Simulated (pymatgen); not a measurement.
# X-ray and neutron powder patterns of MgV₂O₄

MgV₂O₄, triclinic, space group P1 (No. 1), with a = 3.047 Å, b = 3.064 Å, c = 10.291 Å, α = 82.2°, β = 86.6° and γ = 60.8° (computed by DFT). The two patterns below are simulations from the same structure, for Mo Kα radiation (0.7107 Å) and neutrons of 1.909 Å (without magnetic scattering). The axis Q = 4π sin θ/λ doesn’t depend on the wavelength, so lines of the same planes stand at the same place.

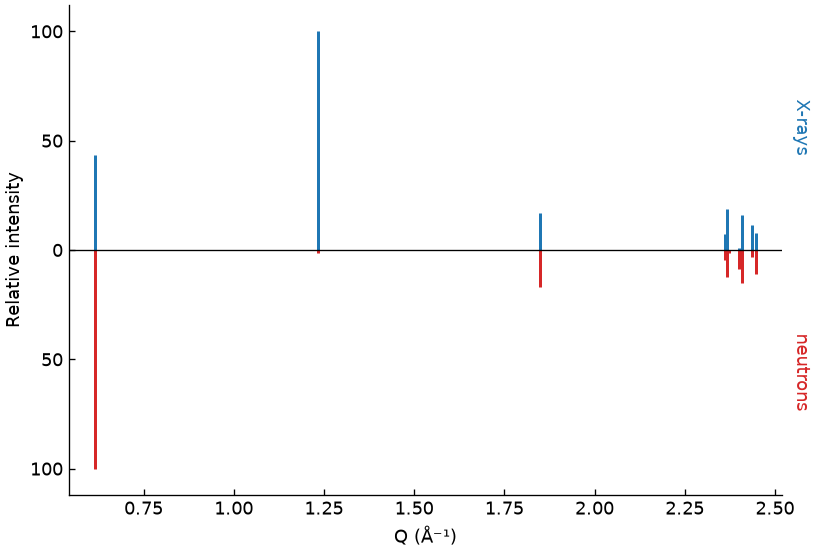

In the range that both cover, (002) (d = 5.098 Å) is the strongest line with X-rays and (001) (d = 10.196 Å) with neutrons. (001) goes from 43 % with X-rays to 100 % with neutrons. (002) goes from 100 % with X-rays to 1 % with neutrons. X-rays scatter from electrons, so V with 23 of them outweighs O with 8, and the atoms' scattering falls off towards high Q. Neutrons scatter from nuclei, without such a fall-off, and with scattering lengths that have nothing to do with the number of electrons: −0.4 fm for V, 5.4 fm for Mg and 5.8 fm for O. The negative sign of V means a phase opposite to that of the other nuclei. Both patterns are scaled to their strongest line in the range shown; lines under about 0.5 % are missing. The structure is taken as given: this run doesn't tell whether it is the form that the compound takes at room conditions.

Run times and hardware (pymatgen, MgV2O4), all on 1 thread of Arm Neoverse V2, shared host:

| run | wall time |
| --- | --- |
| X-ray powder pattern | 1.2 s |
| neutron powder pattern | 1.2 s |
